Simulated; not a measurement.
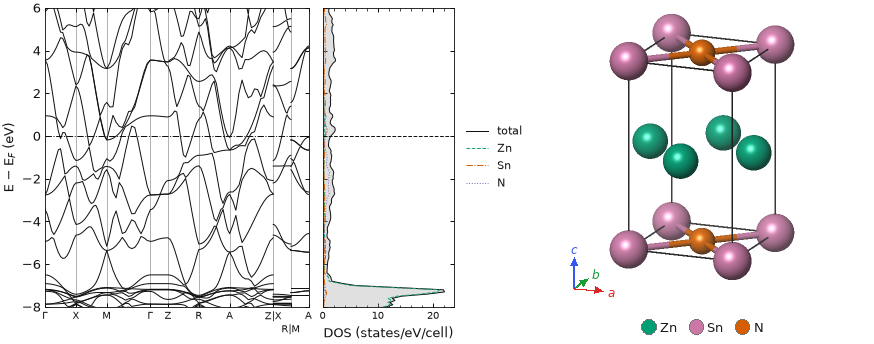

Band structure and density of states, beside the structure. Energies are counted from the Fermi level. The partial curves are projected on Löwdin-orthogonalised atomic shells; they sum to less than the total at higher energies, where shells without a projector contribute.

This input was run:

```
crystal:
  lattice:
    - [3.3917324677, 0.0, 0.0]
    - [0.0, 3.3917324677, 0.0]
    - [0.0, 0.0, 5.924110982]
  atoms:
    - { symbol: Zn, position: [0.5, 0.0, 0.5] }
    - { symbol: Zn, position: [0.0, 0.5, 0.5] }
    - { symbol: Sn, position: [0.0, 0.0, 0.0] }
    - { symbol: "N", position: [0.5, 0.5, 0.0] }
basis:
  ecutwfc: 420
kpoints:
  mp_grid: { grid: [14, 14, 8] }
  band_path:
    path:
      - [[0.0, 0.0, 0.0], [0.0, 0.5, 0.0], [0.5, 0.5, 0.0], [0.0, 0.0, 0.0], [0.0, 0.0, 0.5], [0.0, 0.5, 0.5], [0.5, 0.5, 0.5], [0.0, 0.0, 0.5]]
      - [[0.0, 0.5, 0.0], [0.0, 0.5, 0.5]]
      - [[0.5, 0.5, 0.0], [0.5, 0.5, 0.5]]
    npoints: 14
hamiltonian:
  xc: pbe
scf:
  occupations: { method: gaussian, width: 0.1 }
  n_extra_bands: 10
output:
  forces: true
  stress: true
  eigenvalues: true
  populations: true
  dos: { projected: true, de: 0.02, nscf_kmesh: { grid: [17, 17, 10] } }
  bader: true
  write_density: true
  write_potential: true
  elf: true
  volumetric_format: npy
```

Run as:
```bash
dft run input.yaml --threads 1 --pin off --max-ram 2560MiB --backend cpu --events-out ev --progress --plain --runs-dir out
```

**Does this material conduct, going by its bands?**

A metal: 4 bands cross the Fermi level along this path.

**What carries the states at the Fermi level?**

By projected weight, the states within 0.3 eV of the Fermi level are N (40 %), Sn (35 %) and Zn (25 %); the projections cover about 85 % of the total there.

The structure is an invented one, so it need not be a known or stable phase. The electron count is odd and the run has no spin polarisation, so a magnetic state may lie lower.

Run time: the PBE single point behind this (4 atoms in its input) needed 71 s on one thread of Arm Neoverse V2, with a peak memory of 0.63 GiB. The host was shared with other jobs. The program was a development build.
